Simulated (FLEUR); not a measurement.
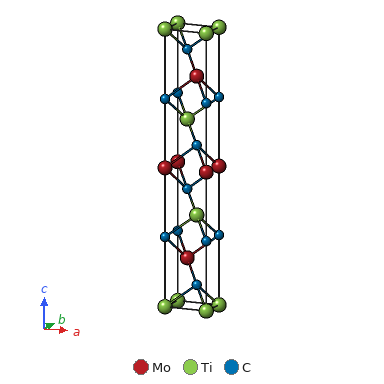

System: TiMoC₂, space group R-3m (No. 166). The picture shows the conventional cell.

Starting cell:
```cif
data_structure
_symmetry_space_group_name_H-M 'P 1'
_symmetry_Int_Tables_number 1
_cell_length_a 5.3572
_cell_length_b 5.3572
_cell_length_c 5.3572
_cell_angle_alpha 33.236
_cell_angle_beta 33.236
_cell_angle_gamma 33.236
_cell_volume 41.12
loop_
_atom_site_label
_atom_site_type_symbol
_atom_site_fract_x
_atom_site_fract_y
_atom_site_fract_z
_atom_site_occupancy
Mo1 Mo 0.50000 0.50000 0.50000 1
Ti1 Ti 0.00000 0.00000 0.00000 1
C1 C 0.25147 0.25147 0.25147 1
C2 C 0.74853 0.74853 0.74853 1
```

Method: all-electron LAPW DFT, no spin polarisation; energies at scaled volumes of the given cell, shape and fractions fixed, counted from the fit's minimum, third-order Birch-Murnaghan fit (FLEUR MaX-R8.1 (later development tree)). Level: PBEsol.

k mesh 10×10×10; occupations Fermi–Dirac; smearing width 0.05 eV; potentials all electron; program settings basis FLAPW, kmax 4.71 1/bohr.

Describe the result: the energy against volume. The volume takes the values 9.66, 9.87, 10.07, 10.28, 10.48, 10.69, 10.90 Å³/atom.

A third-order Birch–Murnaghan fit gives V0 = 9.95 Å³/atom, B0 = 320 GPa and B′ = 4.2. The energy is 8.84 meV/atom at volume 9.66 Å³/atom and 76.46 meV/atom at 10.90 Å³/atom; the lowest computed point is at volume 9.87 Å³/atom (0.72 meV/atom).

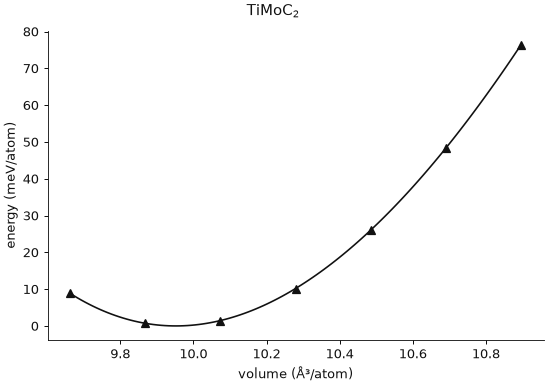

Note: shape and atomic fractions are frozen while scaling, which makes layered, chain and framework solids too stiff.
